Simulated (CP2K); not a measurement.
**HNO (nitroxyl) at AM1**

Aim: the vertical electron affinity of HNO (nitroxyl) at AM1, from 2 runs. 

The results are computed with CP2K 2026.2.

**Measured values to compare with.**

From NIST CCCBDB, for the gas: dipole moment 1.67 D.

The runs below are set against these values where they give the same quantity.

## (1) The structure to begin with

HNO: 3 atoms, total charge 0, spin state singlet. As SMILES, `N=O`. Geometry: relaxed at PBE0-D4/def2-TZVP.

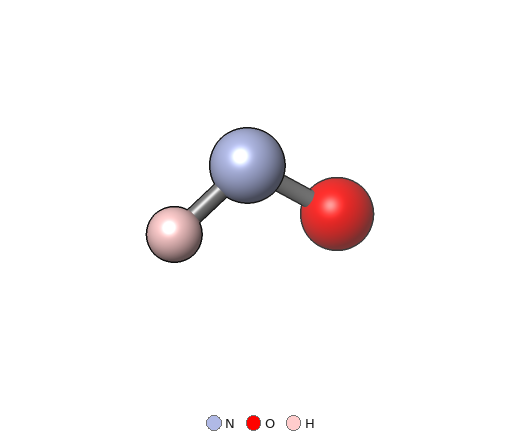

The structure, seen from a chosen angle (nitrogen light blue, oxygen red, hydrogen pink).

## (2) A single-point energy at AM1

Contents of molecule.xyz:

```xyz
3

N     -0.283700     0.312790    -0.117160
O      0.755300     0.397200     0.456500
H     -0.471600    -0.709980    -0.339350
```

Contents of run.inp:

```
&GLOBAL
  PROJECT_NAME run
  RUN_TYPE ENERGY
  PRINT_LEVEL MEDIUM
&END GLOBAL

&FORCE_EVAL
  METHOD QUICKSTEP
  &DFT
    &QS
      METHOD AM1
      EPS_DEFAULT 1.0E-10
      &SE
        &COULOMB
          CUTOFF [angstrom] 50
          RC_RANGE [angstrom] 0
        &END COULOMB
        &EXCHANGE
          CUTOFF [angstrom] 50
          RC_RANGE [angstrom] 0
        &END EXCHANGE
      &END SE
    &END QS
    &POISSON
      PERIODIC NONE
      POISSON_SOLVER ANALYTIC
    &END POISSON
    &SCF
      SCF_GUESS ATOMIC
      EPS_SCF 1.0E-06
      MAX_SCF 100
      ADDED_MOS 8
      &DIAGONALIZATION
        ALGORITHM STANDARD
      &END DIAGONALIZATION
      &MIXING
        METHOD DIRECT_P_MIXING
        ALPHA 0.4
      &END MIXING
    &END SCF
    &PRINT
      &MOMENTS
        PERIODIC F
        REFERENCE COM
        MAX_MOMENT 1
      &END MOMENTS
      &MO ON
        ENERGIES T
        OCCUPATION_NUMBERS T
        NDIGITS 6
        &EACH
          QS_SCF 0
        &END EACH
        ADD_LAST NUMERIC
      &END MO
      &HIRSHFELD OFF
      &END HIRSHFELD
    &END PRINT
  &END DFT
  &SUBSYS
    &CELL
      ABC 17.2 17.1 16.8
      PERIODIC NONE
    &END CELL
    &TOPOLOGY
      COORD_FILE_NAME molecule.xyz
      COORD_FILE_FORMAT XYZ
      &CENTER_COORDINATES
      &END CENTER_COORDINATES
    &END TOPOLOGY
  &END SUBSYS
&END FORCE_EVAL
```

Launch:

```sh
$ OMP_NUM_THREADS=1 cp2k.psmp run.inp > run.out
```

The program printed:

```text
CP2K| version string:                                       CP2K version 2026.2
[...]
 GLOBAL| Method name                                                        CP2K
[...]
 GLOBAL| Run type                                                         ENERGY
[...]
 *** WARNING in qs_environment.F:2210 :: More added MOs requested than     ***
 *** available. The full set of unoccupied MOs will be used. Use           ***
 *** 'ADDED_MOS -1' to always use all available MOs and to get rid of this ***
[...]
                             - Atoms:                                          3
[...]
                             - Spherical basis functions:                      9
[...]
 Number of electrons:                                                         12
[...]
     1 P_Mix/Diag. 0.40E+00    0.0     0.89901755       -17.0388448699 -1.70E+01
[...]
    16 DIIS/Diag.  0.79E-07    0.0     0.00000005       -19.8239630374 -1.06E-12
  *** SCF run converged in    16 steps ***
  Core-core repulsion energy [eV]:                            387.37756025116522
  Core Hamiltonian energy [eV]:                              -878.28591775881625
  Two-electron integral energy [eV]:                          -97.05822052434210
  Electronic energy [eV]:                                    -926.81502802098737
  Total energy [eV]:                                         -539.43746776982209
  Atomic reference energy [eV]:                               539.64591225065203
  Heat of formation [kcal/mol]:                                 4.80684430131992
[...]
 SE_DIPOLE| Moment [Debye]          0.70450070       1.27322199       0.53192906
 SE_DIPOLE| Derivative [a.u.]       0.00000000       0.00000000       0.00000000
 ENERGY| Total FORCE_EVAL ( QS ) energy [hartree]            -19.823963037434801
[...]
```

It took 0.22 s on 1 thread of Arm Neoverse V2, shared host.

## (3) The doublet anion, same level

molecule.xyz is that of step 2.

Contents of run.inp:

```
&GLOBAL
   PROJECT run
   RUN_TYPE ENERGY
   PRINT_LEVEL MEDIUM
&END GLOBAL

&FORCE_EVAL
   METHOD Quickstep
   &DFT
      CHARGE -1
      MULTIPLICITY 2
      LSD T
      &QS
         METHOD AM1
         EPS_DEFAULT 1.0E-10
         &SE
            &COULOMB
               CUTOFF [angstrom] 50
               RC_RANGE [angstrom] 0
            &END COULOMB
            &EXCHANGE
               CUTOFF [angstrom] 50
               RC_RANGE [angstrom] 0
            &END EXCHANGE
         &END SE
      &END QS
      # no periodic images
      &POISSON
         PERIODIC NONE
         POISSON_SOLVER ANALYTIC
      &END POISSON
      &SCF
         SCF_GUESS ATOMIC
         EPS_SCF 1.0E-06
         MAX_SCF 100
         ADDED_MOS 8
         &DIAGONALIZATION
            ALGORITHM STANDARD
         &END DIAGONALIZATION
         &MIXING
            METHOD DIRECT_P_MIXING
            ALPHA 0.4
         &END MIXING
      &END SCF
      # extra output
      &PRINT
         &MOMENTS
            PERIODIC F
            REFERENCE COM
            MAX_MOMENT 1
         &END MOMENTS
         &MO ON
            ENERGIES T
            OCCUPATION_NUMBERS T
            NDIGITS 6
            &EACH
               QS_SCF 0
            &END EACH
            ADD_LAST NUMERIC
         &END MO
         &HIRSHFELD OFF
         &END HIRSHFELD
      &END PRINT
   &END DFT
   &SUBSYS
      # box in angstrom
      &CELL
         ABC [angstrom] 17.2 17.1 16.8
         PERIODIC NONE
      &END CELL
      &TOPOLOGY
         COORD_FILE_NAME molecule.xyz
         COORD_FILE_FORMAT XYZ
         &CENTER_COORDINATES
         &END CENTER_COORDINATES
      &END TOPOLOGY
   &END SUBSYS
&END FORCE_EVAL
```

Launch:

```sh
$ OMP_NUM_THREADS=1 cp2k.psmp -i run.inp -o run.out
```

The program printed:

```text
CP2K| version string:                                       CP2K version 2026.2
[...]
 GLOBAL| Method name                                                        CP2K
[...]
 GLOBAL| Run type                                                         ENERGY
[...]
 *** WARNING in qs_environment.F:2191 :: More ADDED_MOs requested for beta ***
 *** spin than available.                                                  ***
 *** WARNING in qs_environment.F:2210 :: More added MOs requested than     ***
 *** available. The full set of unoccupied MOs will be used. Use           ***
 *** 'ADDED_MOS -1' to always use all available MOs and to get rid of this ***
[...]
                             - Atoms:                                          3
[...]
                             - Spherical basis functions:                      9
[...]
 Number of electrons:                                                          7
[...]
     1 P_Mix/Diag. 0.40E+00    0.0     0.45991483       -17.3376484353 -1.73E+01
[...]
    17 DIIS/Diag.  0.27E-06    0.0     0.00000087       -19.8404642559 -4.55E-12
  *** SCF run converged in    17 steps ***
  Core-core repulsion energy [eV]:                            387.37756025116522
  Core Hamiltonian energy [eV]:                              -931.93711332799660
  Two-electron integral energy [eV]:                            9.34612863623289
  Electronic energy [eV]:                                    -927.26404900988007
  Total energy [eV]:                                         -539.88648875871490
  Atomic reference energy [eV]:                               539.64591225065203
  Heat of formation [kcal/mol]:                                -5.54782651096852
[...]
 SE_DIPOLE| Moment [Debye]         -0.05495894       0.49916330       0.02886376
 SE_DIPOLE| Derivative [a.u.]       0.00000000       0.00000000       0.00000000
 ENERGY| Total FORCE_EVAL ( QS ) energy [hartree]            -19.840464255868227
[...]
```

It took 0.22 s on 1 thread of Arm Neoverse V2, shared host.

## (4) Summary of results

Level: AM1.

| quantity | value |
| --- | --- |
| singlet HNO: total energy | -19.82396 Eh |
| singlet HNO: dipole moment | 1.55 D |
| singlet HNO: HOMO energy | -10.88 eV |
| singlet HNO: LUMO energy | -0.22 eV |
| singlet HNO: HOMO–LUMO gap | 10.66 eV |
| singlet HNO: heat of formation | 4.8 kcal/mol |
| doublet anion: total energy | -19.84046 Eh |
| doublet anion: HOMO energy (highest over α and β) | -0.68 eV |
| doublet anion: LUMO energy (lowest over α and β) | 10.56 eV |
| doublet anion: heat of formation | -5.5 kcal/mol |
| vertical electron affinity (to the doublet anion) | 0.449 eV |

At fixed nuclei the extra electron is bound by 0.45 eV (43.3 kJ/mol). A minimal valence basis can't be trusted even for the sign of an electron affinity. The measured dipole moment is 1.67 D (NIST CCCBDB); the computed value is 0.12 D (7 %) too low.
